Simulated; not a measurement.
## Geometry relaxation of TiAgHg$_{2}$ (part 1 of 2)

System: TiAgHg$_{2}$ (4 atoms in the cell).
Method: DFT LDA, scalar-relativistic, plane waves, PAW, no spin polarisation.

The structure derives from an entry of the Crystallography Open Database. It belongs to a series of runs on one base structure; here: relaxed again at 8 GPa on a finer mesh. Figures and captions count atoms from 1; the log counts them from 0 in places.

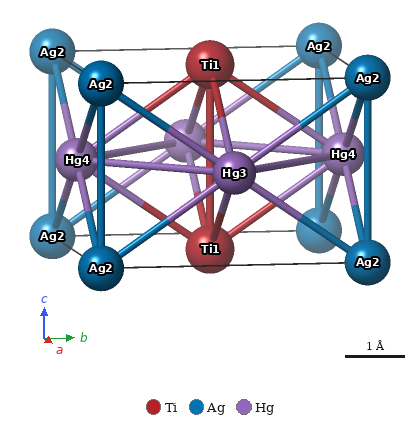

Fig. 1: The starting structure (ball-and-stick view of the cell of the calculation, seen slightly off an axis; atoms are numbered from 1 in the order of the input). An atom can appear more than once, as a periodic image.

### Input
```yaml
crystal:
  lattice:
    - [4.6201859465, 0.0, 0.0]
    - [0.0, 4.6201859465, 0.0]
    - [0.0, 0.0, 3.172480528]
  atoms:
    - { symbol: Ti, position: [0.5, 0.5, 0.0] }
    - { symbol: Ag, position: [0.0, 0.0, 0.0] }
    - { symbol: Hg, position: [0.0, 0.5, 0.5] }
    - { symbol: Hg, position: [0.5, 0.0, 0.5] }
basis:
  ecutwfc: 420
kpoints:
  mp_grid: { grid: [10, 10, 14] }
hamiltonian:
  xc: lda
scf:
  occupations: { method: fermi_dirac, width: 0.15 }
output:
  forces: true
  stress: true
  eigenvalues: true
relax:
  adjacent_minimum: "off"
  f_tol: 0.001
  max_steps: 60
  cell: { stress_tol: 0.02, p_target: 8.0 }
```

Launched with:
```bash
dft run input.yaml --threads 1 --pin off --max-ram 3072MiB --backend cpu --events-out ev --progress --plain --runs-dir out
```

### What the program printed
```
band count auto-derived: 44 (N_el = 71.0; filled up to band 36; 43 by the electrons, moments and atoms)
Engine: dft, aarch64-unknown-linux-gnu
Pseudopotentials: kind: paw
Pseudopotential: Ti, paw, valence charge 12, recommended cutoff 420 eV (normal), Ti.paw
Pseudopotential: Ag, paw, valence charge 19, recommended cutoff 420 eV (normal), Ag.paw
Pseudopotential: Hg, paw, valence charge 20, recommended cutoff 420 eV (normal), Hg.paw
Functional definition: SPW92
  exchange = slater_x
  correlation = pw_c
Crystal: 4 atoms, lattice volume = 67.720 Å³
Basis set: ecut = 420 eV, 1323 PW (Γ)
Bands: 44, of which v1, the nominal top of the filled ones, is band 36 counted from 1 (35 counted from 0)
Symmetry: 16 space group operations
Space group: P4/mmm (ITA 123), of the structure as read, at distance tolerance 4.1e-5 Å
k-points: 168 of 1400
Non-local potential: Ti, projectors of the file, l = 0: 3, l = 1: 2, l = 2: 3, l = 3: 1
Non-local potential: Ag, projectors of the file, l = 0: 3, l = 1: 2, l = 2: 2, l = 3: 1
Non-local potential: Hg, projectors of the file, l = 0: 3, l = 1: 2, l = 2: 2, l = 3: 1
PAW form: soft (Blöchl's): semilocal exchange-correlation on the pseudo side does not see the compensation charge
PAW frozen core: Ti, regenerated for the run's functional, and the local potential with it (the file was generated under x = pbe(κ = 0.804, μ = 0.2195149727645171), c = pbe(β = 0.06672455060314922))
PAW frozen core: Ag, regenerated for the run's functional, and the local potential with it (the file was generated under x = pbe(κ = 0.804, μ = 0.2195149727645171), c = pbe(β = 0.06672455060314922))
PAW frozen core: Hg, regenerated for the run's functional, and the local potential with it (the file was generated under x = pbe(κ = 0.804, μ = 0.2195149727645171), c = pbe(β = 0.06672455060314922))
PAW one-centre angular grid: Ti, 590 points (default); XC on 64 Gauss nodes
PAW one-centre angular grid: Ag, 590 points (default); XC on 64 Gauss nodes
PAW one-centre angular grid: Hg, 590 points (default); XC on 64 Gauss nodes
Initial density: superposition of atomic densities (neutral atoms: chi_scale 0, normalization atom), corrected by the library's trained network
Initial wavefunctions: pseudopotential atomic-orbital guess
Functional: x = slater, c = lda
SCF iter   1: F=—  HF=-36953.419602 eV  |F-HF|=—  |Δ(HF+E_count)|=         —  Δρ=8.92e-3  dr2=3.97e-2  ethr=1.77e-3  ⟨swp⟩=5.1  Hψ=23077  notcnv=0
preconditioner: auto → Kerker (q_TF=auto, 2.750 Å⁻¹)  [metal: Δε(μ)=0.007 eV  Ē_g=9.640 eV  σ=0.150 eV  W_gap=0.01  n_scr=22 (ndim 8)  ℏωp=28.2 eV  f_vac=0.000  D(μ)=3.12/eV (n_scr^D=30)]
SCF iter   2: F=—  HF=-36953.411245 eV  |F-HF|=—  |Δ(HF+E_count)|=   8.36e-3  Δρ=3.99e-3  dr2=7.03e-3  ethr=5.59e-5  ⟨swp⟩=2.2  Hψ=10405  notcnv=0
SCF iter   3: F=—  HF=-36953.409168 eV  |F-HF|=—  |Δ(HF+E_count)|=   2.08e-3  Δρ=8.76e-4  dr2=2.60e-4  ethr=9.90e-6  ⟨swp⟩=2.0  Hψ=10290  notcnv=0
SCF iter   4: F=—  HF=-36953.409118 eV  |F-HF|=—  |Δ(HF+E_count)|=   4.97e-5  Δρ=1.40e-4  dr2=1.11e-5  ethr=3.66e-7  ⟨swp⟩=2.6  Hψ=12601  notcnv=0
SCF iter   5: F=—  HF=-36953.409127 eV  |F-HF|=—  |Δ(HF+E_count)|=   8.74e-6  Δρ=4.50e-5  dr2=1.61e-6  ethr=1.56e-8  ⟨swp⟩=2.1  Hψ=12766  notcnv=0
SCF iter   6: F=-36953.409126 eV  HF=-36953.409126 eV  |F-HF|=3.54e-8  |Δ(HF+E_count)|=   3.97e-7  Δρ=9.02e-6  dr2=6.37e-8  ethr=1.41e-10  ⟨swp⟩=3.2  Hψ=26007  notcnv=0
SCF 1 converged in 6 iterations: F = -36953.409126 eV  dr2 = 6.37e-8
  greatest PAW one-centre occupation: 1.002 electrons in one spin orbital (limit 2), on the Ag atom at site 1 (counted from 0), in its partial waves of l = 0
relax step   1: F+E_penalty+E_count = -36953.40912645 eV  Δ(F+E_penalty+E_count) = +0.000e0 eV  max|allowed force component| = 3.037e-29 eV/Å  Δτ_max = 0.0000 Å  P = +8.011 GPa  Ω = 67.720 Å³  (6 SCF iters, dr2 threshold 1.00e-7 eV, accepted)
Crystal: 4 atoms, lattice volume = 67.733 Å³
Initial density: handed on by an earlier stage of this run
Initial wavefunctions: those handed on with the density
iter 1 solved again at ethr=1.57e-8 eV; its pass at ethr=3.10e-3 eV (dr2=1.12e-5 eV) is discarded
SCF iter   1: F=—  HF=-36953.409796 eV  |F-HF|=—  |Δ(HF+E_count)|=         —  Δρ=7.66e-5  dr2=4.82e-6  ethr=1.57e-8  ⟨swp⟩=2.0  Hψ=28857  notcnv=0
preconditioner: auto → Kerker (q_TF=auto, 2.750 Å⁻¹)  [metal: Δε(μ)=0.005 eV  Ē_g=9.681 eV  σ=0.150 eV  W_gap=0.01  n_scr=22 (ndim 8)  ℏωp=28.2 eV  f_vac=0.000  D(μ)=3.13/eV (n_scr^D=30)]
SCF iter   2: F=—  HF=-36953.409797 eV  |F-HF|=—  |Δ(HF+E_count)|=   1.58e-6  Δρ=4.37e-5  dr2=1.75e-6  ethr=6.79e-9  ⟨swp⟩=1.0  Hψ=7392  notcnv=0
SCF iter   3: F=—  HF=-36953.409797 eV  |F-HF|=—  |Δ(HF+E_count)|=   5.33e-7  Δρ=1.01e-5  dr2=1.20e-7  ethr=2.47e-9  ⟨swp⟩=2.0  Hψ=7977  notcnv=0
SCF iter   4: F=—  HF=-36953.409797 eV  |F-HF|=—  |Δ(HF+E_count)|=   4.57e-8  Δρ=3.93e-6  dr2=1.30e-8  ethr=1.70e-10  ⟨swp⟩=2.0  Hψ=9082  notcnv=0
iter 5 did not close the SCF: its close was put off for the readings that it lacked (scf_convergence_deferred on its scf_iter line)
SCF iter   5: F=-36953.409797 eV  HF=-36953.409797 eV  |F-HF|=6.48e-10  |Δ(HF+E_count)|=   4.28e-9  Δρ=1.33e-6  dr2=9.29e-10  ethr=1.83e-11  ⟨swp⟩=2.0  Hψ=11640  notcnv=0
SCF iter   6: F=-36953.409797 eV  HF=-36953.409797 eV  |F-HF|=7.28e-12  |Δ(HF+E_count)|=  2.69e-10  Δρ=2.90e-7  dr2=4.87e-11  ethr=1.31e-12  ⟨swp⟩=2.0  Hψ=24800  notcnv=0
SCF 2 converged in 6 iterations: F = -36953.409797 eV  dr2 = 4.87e-11
relax step   2: F+E_penalty+E_count = -36953.40979667 eV  Δ(F+E_penalty+E_count) = -6.702e-4 eV  max|allowed force component| = 2.406e-29 eV/Å  Δτ_max = 0.0000 Å  P = +7.978 GPa  Ω = 67.733 Å³  energy of the carried Pulay correction = -3.942e-6 eV  (6 SCF iters, dr2 threshold 2.45e-9 eV, accepted)
Crystal: 4 atoms, lattice volume = 67.718 Å³
iter 1 solved again at ethr=6.93e-7 eV; its pass at ethr=3.10e-3 eV (dr2=4.92e-4 eV) is discarded
SCF iter   1: F=—  HF=-36953.409160 eV  |F-HF|=—  |Δ(HF+E_count)|=         —  Δρ=4.95e-4  dr2=2.21e-4  ethr=6.93e-7  ⟨swp⟩=2.0  Hψ=29676  notcnv=0
preconditioner: auto → Kerker (q_TF=auto, 2.750 Å⁻¹)  [metal: Δε(μ)=0.001 eV  Ē_g=9.682 eV  σ=0.150 eV  W_gap=0.00  n_scr=22 (ndim 8)  ℏωp=28.2 eV  f_vac=0.000  D(μ)=3.16/eV (n_scr^D=30)]
SCF iter   2: F=—  HF=-36953.409126 eV  |F-HF|=—  |Δ(HF+E_count)|=   3.41e-5  Δρ=2.82e-4  dr2=8.74e-5  ethr=3.11e-7  ⟨swp⟩=1.0  Hψ=7395  notcnv=0
SCF iter   3: F=—  HF=-36953.409096 eV  |F-HF|=—  |Δ(HF+E_count)|=   2.97e-5  Δρ=5.45e-5  dr2=4.51e-6  ethr=1.23e-7  ⟨swp⟩=2.0  Hψ=7967  notcnv=0
SCF iter   4: F=—  HF=-36953.409096 eV  |F-HF|=—  |Δ(HF+E_count)|=   5.98e-7  Δρ=2.14e-5  dr2=3.25e-7  ethr=6.35e-9  ⟨swp⟩=2.0  Hψ=8056  notcnv=0
SCF iter   5: F=—  HF=-36953.409096 eV  |F-HF|=—  |Δ(HF+E_count)|=   9.65e-8  Δρ=6.14e-6  dr2=1.62e-8  ethr=4.58e-10  ⟨swp⟩=2.1  Hψ=10082  notcnv=0
SCF iter   6: F=-36953.409096 eV  HF=-36953.409096 eV  |F-HF|=1.81e-9  |Δ(HF+E_count)|=   3.96e-9  Δρ=1.93e-6  dr2=2.39e-9  ethr=1.11e-11  ⟨swp⟩=4.0  Hψ=22174  notcnv=0
SCF 3 converged in 6 iterations: F = -36953.409096 eV  dr2 = 2.39e-9
relax step   3: F+E_penalty+E_count = -36953.40909556 eV  Δ(F+E_penalty+E_count) = +7.011e-4 eV  max|allowed force component| = 6.942e-29 eV/Å  Δτ_max = 0.0000 Å  P = +8.002 GPa  Ω = 67.718 Å³  energy of the carried Pulay correction = -8.604e-7 eV  (6 SCF iters, dr2 threshold 7.90e-9 eV, accepted)
Initial wavefunctions: pseudopotential atomic-orbital guess (no wavefunctions were taken with the density)
iter 1 solved again at ethr=1.86e-8 eV; its pass at ethr=3.10e-3 eV (dr2=1.32e-5 eV) is discarded
SCF iter   1: F=—  HF=-36953.409102 eV  |F-HF|=—  |Δ(HF+E_count)|=         —  Δρ=3.85e-5  dr2=3.07e-8  ethr=1.86e-8  ⟨swp⟩=3.0  Hψ=41869  notcnv=0
preconditioner: auto → Kerker (q_TF=auto, 2.750 Å⁻¹)  [metal: Δε(μ)=0.002 eV  Ē_g=9.684 eV  σ=0.150 eV  W_gap=0.00  n_scr=22 (ndim 8)  ℏωp=28.2 eV  f_vac=0.000  D(μ)=3.15/eV (n_scr^D=30)]
SCF iter   2: F=—  HF=-36953.409094 eV  |F-HF|=—  |Δ(HF+E_count)|=   7.79e-6  Δρ=1.96e-5  dr2=8.25e-9  ethr=4.33e-11  ⟨swp⟩=2.1  Hψ=11291  notcnv=0
SCF iter   3: F=—  HF=-36953.409094 eV  |F-HF|=—  |Δ(HF+E_count)|=   1.27e-7  Δρ=3.96e-7  dr2=6.86e-11  ethr=1.16e-11  ⟨swp⟩=1.0  Hψ=7392  notcnv=0
SCF iter   4: F=—  HF=-36953.409094 eV  |F-HF|=—  |Δ(HF+E_count)|=  7.28e-12  Δρ=1.71e-7  dr2=1.82e-11  ethr=1.00e-12  ⟨swp⟩=1.0  Hψ=7392  notcnv=0
iter 5 did not close the SCF: its close was put off for the readings that it lacked (scf_convergence_deferred on its scf_iter line)
SCF iter   5: F=-36953.409094 eV  HF=-36953.409094 eV  |F-HF|=1.46e-11  |Δ(HF+E_count)|=  7.28e-12  Δρ=4.25e-8  dr2=9.22e-13  ethr=1.00e-12  ⟨swp⟩=1.0  Hψ=7392  notcnv=0
iter 6 did not close the SCF: its close was put off for the readings that it lacked (scf_convergence_deferred on its scf_iter line)
SCF iter   6: F=-36953.409094 eV  HF=-36953.409094 eV  |F-HF|=7.28e-12  |Δ(HF+E_count)|=  1.46e-11  Δρ=1.47e-8  dr2=1.12e-13  ethr=1.00e-12  ⟨swp⟩=1.0  Hψ=7392  notcnv=0
iter 7 did not close the SCF: its close was put off for the readings that it lacked (scf_convergence_deferred on its scf_iter line)
SCF iter   7: F=-36953.409094 eV  HF=-36953.409094 eV  |F-HF|=7.28e-12  |Δ(HF+E_count)|=    0.00e0  Δρ=2.87e-9  dr2=7.90e-15  ethr=1.00e-12  ⟨swp⟩=1.0  Hψ=7392  notcnv=0
iter 8 did not close the SCF: its close was put off for the readings that it lacked (scf_convergence_deferred on its scf_iter line)
SCF iter   8: F=-36953.409094 eV  HF=-36953.409094 eV  |F-HF|=7.28e-12  |Δ(HF+E_count)|=    0.00e0  Δρ=7.46e-10  dr2=7.96e-16  ethr=1.00e-12  ⟨swp⟩=1.0  Hψ=7392  notcnv=0
SCF iter   9: F=-36953.409094 eV  HF=-36953.409094 eV  |F-HF|=0.00e0  |Δ(HF+E_count)|=  7.28e-12  Δρ=2.08e-10  dr2=3.25e-17  ethr=1.00e-12  ⟨swp⟩=2.0  Hψ=17224  notcnv=0
SCF 4 converged in 9 iterations: F = -36953.409094 eV  dr2 = 3.25e-17
relax step   4: F+E_penalty+E_count = -36953.40909437 eV  Δ(F+E_penalty+E_count) = +1.193e-6 eV  max|allowed force component| = 9.309e-29 eV/Å  Δτ_max = 0.0000 Å  P = +8.003 GPa  Ω = 67.718 Å³  stress off target by 3.55e-3 GPa  SCF on the basis re-selected at this cell (its energy is not comparable with the rows above)  (9 SCF iters)
```

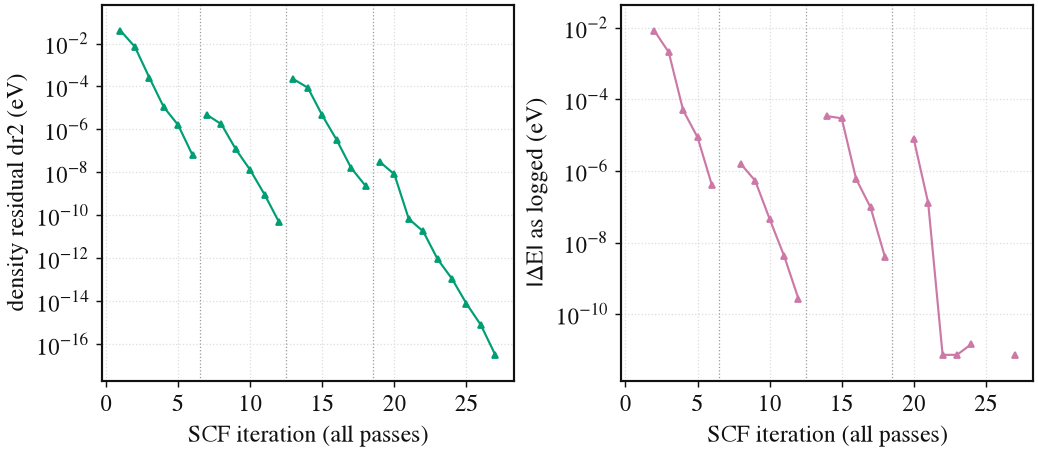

Fig. 2: Convergence of the self-consistent field: density residual dr2 and size of the energy change against the SCF iteration. The dotted lines part the SCF passes of the relaxation: geometry steps, rejected trials and re-solves on a re-selected basis. The passes take 6, 6, 6 and 9 iterations.

The LDA cell relaxation behind this (4 atoms in its input) took 99 s on one thread of Arm Neoverse V1, with a peak memory of 0.62 GiB. The host was shared with other jobs. The program was a development build.
